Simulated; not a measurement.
# GaAs (F-43m): energy less the reference against volume, fitted and tested on a withheld row

System: GaAs (F-43m), 1 Ga and 1 As in the cell. From the study “GaAs (F-43m): zone-centre modes under pressure”.

Method: DFT LDA, scalar-relativistic, plane waves, PAW; PAW set soft_1. Settings shared by all rows: cutoff 420 eV, 12×12×12 k-mesh. The PAW files were made for PBE; the program adapts parts of them to the functional of the run, but their partial waves stay those of PBE, an approximation that was not tested in this session. Only the zone centre was solved, so an instability at another wavevector cannot show here.

Each row is one cell with its response, relaxed at fixed volume as far as symmetry leaves anything free; energies are extrapolated to zero smearing, and E0 is that at rest; shape and atoms are relaxed in each cell where symmetry leaves them free.

The table, with one value held back:

```
volume (Å³/atom)  energy less the reference (meV/atom)
           19.79                                     ?
           20.23                                 38.18
          20.669                                 20.64
          21.109                                  8.83
          21.549                                  2.13
          21.769                                  0.52
          21.989                                  0.00
          22.429                                  1.96
          22.868                                  7.56
          23.308                                 16.42
```

**Question.** Choose a law, fit it, and give the withheld energy less the reference (volume = 19.79 Å³/atom).

**Law.** Energy against volume follows the Birch–Murnaghan form, which is a polynomial in the Eulerian strain: third order, a cubic in t = (V/21.769)^(−2/3) − 1. In symbols, E = c0 + c1 t + c2 t² + c3 t³, with energy less the reference in meV/atom.

**Fit.** Least squares on 9 rows gives c0 = 0.52298, c1 = 156.057, c2 = 11697.4 and c3 = 3835.13.

```
volume (Å³/atom)           t  computed     fit  computed − fit
           20.23    0.050095     38.18  38.177           0.003
          20.669    0.035172     20.64  20.650          -0.010
          21.109    0.020737      8.83   8.824           0.006
          21.549   0.0067947      2.13   2.125           0.005
          21.769           0      0.52   0.523          -0.003
          21.989  -0.0066812      0.00   0.001          -0.001
          22.429   -0.019715      1.96   1.963          -0.003
          22.868   -0.032301      7.56   7.558           0.002
          23.308   -0.044518     16.42  16.420           0.000
```

The slope vanishes at t = -0.006693, so the minimum lies at V = 21.769 × (1 + t)^(−3/2) = 21.99 Å³/atom. There B = V d²E/dV² = (4/9)(1 + t)² (d²E/dt²) / V = 74.3 GPa.

**Prediction.** At volume = 19.79 Å³/atom, t = 0.065602, so the law predicts 62.185 meV/atom. The computed value is 62.13 meV/atom, 0.055 below the prediction. The row lies beyond the fitted rows, so this is an extrapolation. The miss is 12 times the rms residual of the fit, 0.005.

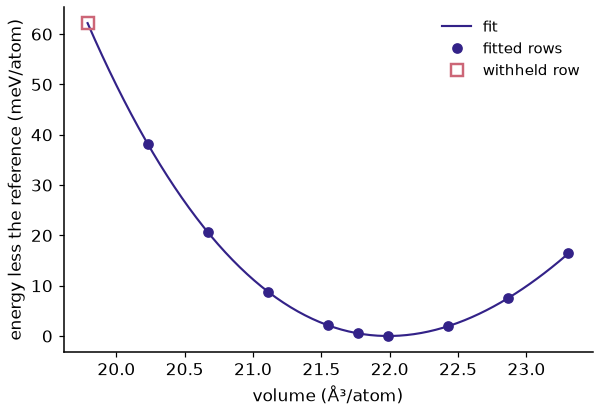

The rows, the fitted law and the withheld row.

Measured cost of this study's runs, whether or not they are used above (LDA, GaAs, 2 atoms, k-mesh 12×12×12, cutoff 420 eV), all on 4 threads of Arm Neoverse V1, shared host:

| run | runs | wall time |
| --- | --- | --- |
| cell relaxation | 2 | 5.9 to 7.7 s each |
| DFPT phonons and Raman tensors | 1 | 6.2 min |
| SCF | 9 | 1.8 to 2.3 s each |
| DFPT phonons | 9 | 15 to 63 s each |

[Logs are printed without paths, hosts, clocks, repeated set-up lines and the standing remarks that a program may print on its own settings, such as how far it seeks lower states.]

[Hosts, paths, dates, database ids (printed as entryN), source tags and the programs' standing remarks are cut or masked in the printed files.]
